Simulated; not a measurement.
# The crystal structure of AlN

AlN in the cubic space group F4̄3m, with a = 4.342 Å. The picture shows the structure after relaxing cell and atoms with LDA.

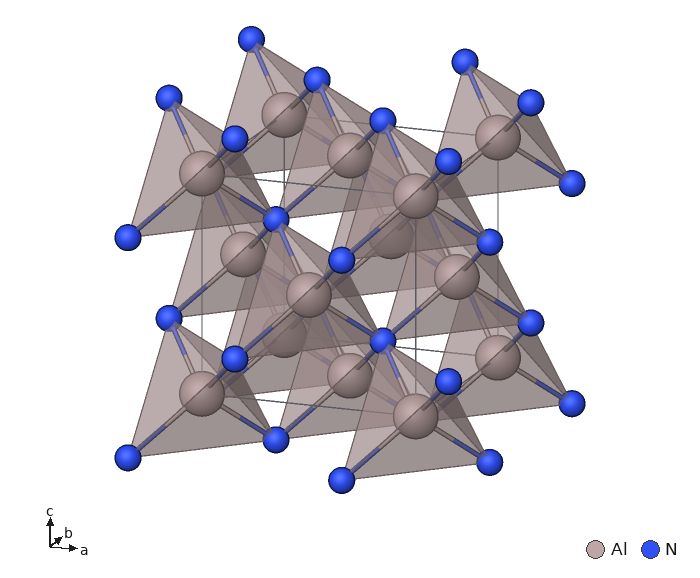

The Al atoms sit inside the shaded polyhedra. Thin lines mark the conventional cell. Atoms beyond the cell are drawn where they complete the neighbours of those inside.

Each Al has four N neighbours, 1.88 Å away, at the corners of a regular tetrahedron. The AlN₄ tetrahedra share corners with one another. Each N is bound to four Al. Taken together, the bonds run through the whole crystal in three dimensions.

The conventional cell holds 4 formula units in 81.9 Å³, which makes a density of 3.33 g/cm³. This is not the usual form of AlN, which has the space group P6₃mc.

Measured cost: 1.5 s on 4 threads of AMD EPYC 7B13 (Zen 3), shared host (cell relaxation, LDA, AlN, 2 atoms, k-mesh 12×12×12, cutoff 420 eV).
